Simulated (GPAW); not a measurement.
# Momentum dependence of losses in AlN

AlN (space group P6₃mc, No. 186); a = 3.113 Å and c = 4.981 Å. GPAW computed the loss function with PBE in the random-phase approximation, with local fields, on 15 × 15 × 8 k-points and with Lorentzian lines of 0.40 eV full width. Each curve belongs to one momentum that the fast electron hands over, and is widened by a Gaussian of 0.8 eV, much as a spectrometer would do.

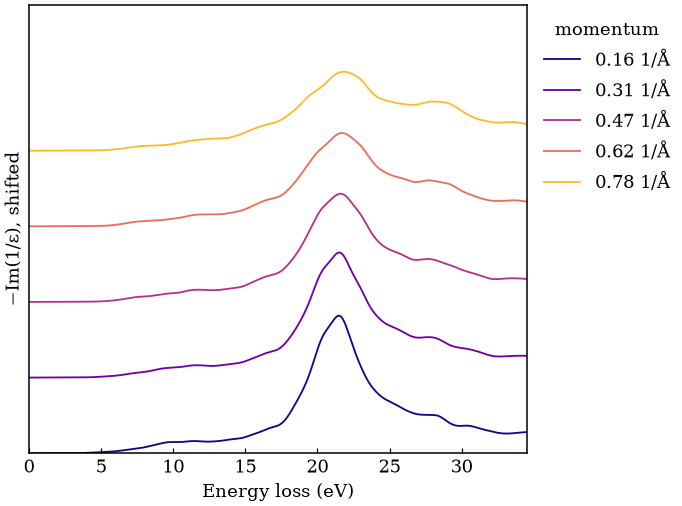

| momentum (1/Å) | highest point (eV) | its height |
| --- | --- | --- |
| 0.16 | 21.5 | 2.83 |
| 0.31 | 21.5 | 2.57 |
| 0.47 | 21.6 | 2.23 |
| 0.62 | 21.7 | 1.92 |
| 0.78 | 21.8 | 1.63 |

The highest point hardly moves, staying within 0.3 eV, while its height goes from 2.83 to 1.63. All momenta lie at a right angle to the main axis.

The run also holds a curve at 0.93 1/Å, not shown here. Small ripples in the curves can come from the mesh. PBE's too small a gap and the missing excitons shift and reshape the losses near the onset.

Wall times in the study that this comes from, which may hold more runs than are used here (GPAW, PBE, AlN, 4 atoms, cutoff 500 eV), all on 1 thread of Arm Neoverse V1, shared host:

| run | k-mesh | local-field cutoff | wall time |
| --- | --- | --- | --- |
| SCF | 12×12×6 | – | 29 s |
| states at fixed density | 15×15×8 | – | 4.5 min |
| loss spectrum | 15×15×8 | 60 eV | 6.1 min |

Each time is that of one step. Some steps read the files of earlier runs, which need not all be listed here.
